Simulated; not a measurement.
# Neighbours in SrO, shell by shell

SrO, cubic, space group Fm3̄m (No. 225), a = 5.195 Å. This is the relaxed structure, by PBE+U.

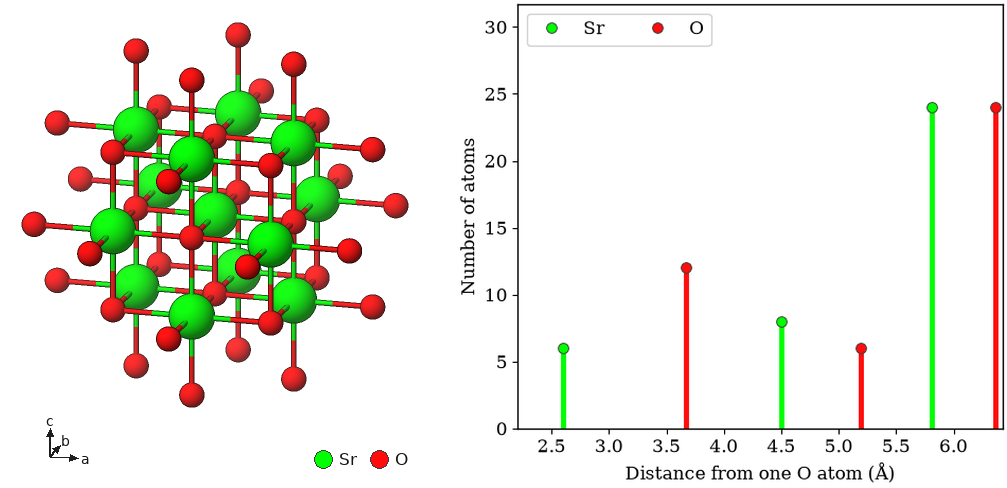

Counting outward from one O, the atoms come in shells: 6 Sr at 2.60 Å, 12 O at 3.67 Å, 8 Sr at 4.50 Å and 6 O at 5.19 Å. A pair distribution function has its peaks at these distances, each broadened by the atoms' motion. The nearest other O atoms lie 3.67 Å away, 1.41 times as far as the first shell.

| distance (Å) | element | atoms |
| --- | --- | --- |
| 2.597 | Sr | 6 |
| 3.673 | O | 12 |
| 4.499 | Sr | 8 |
| 5.195 | O | 6 |
| 5.808 | Sr | 24 |
| 6.362 | O | 24 |

Measured cost: 3.2 s on 2 threads of Arm Neoverse V1, shared host (cell relaxation, PBE+U, SrO, 2 atoms, k-mesh 9×9×9, cutoff 420 eV).
